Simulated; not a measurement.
# Unstable phonons of HfO₂

HfO₂, cubic, space group Fm3̄m (No. 225); a = 4.962 Å. The plot shows phonons computed with LDA from force constants that density-functional perturbation theory gave on 4 × 4 × 4 wavevectors (a plane-wave cutoff of 980 eV and 8 × 8 × 8 k-points).

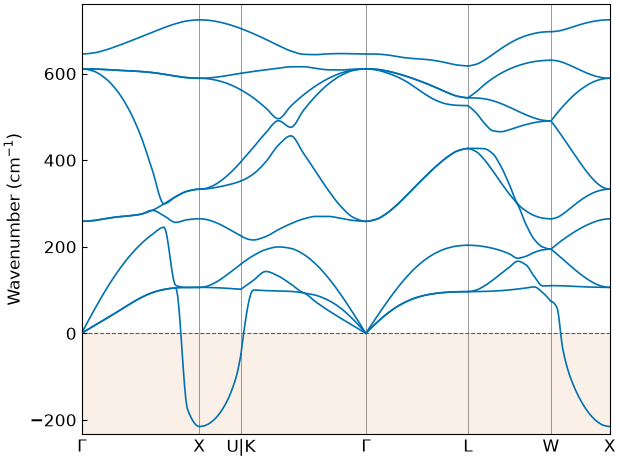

Imaginary frequencies are drawn below zero, as usual. One branch dips below zero; the softest mode has 215i cm⁻¹, at X. A static lattice of this kind isn't a minimum of the energy with LDA: displacing the atoms along the softest mode lowers it. In it O has 100 % of the kinetic energy. Vibrations at finite temperature, which this calculation leaves out, can still hold such a structure together.

Pure HfO₂ takes this form only at high temperature.

Measured cost: 2.8 min on 4 threads of Arm Neoverse V1, shared host (DFPT phonons, LDA, HfO2, 3 atoms, k-mesh 8×8×8, cutoff 979.6 eV, q-mesh 4×4×4).
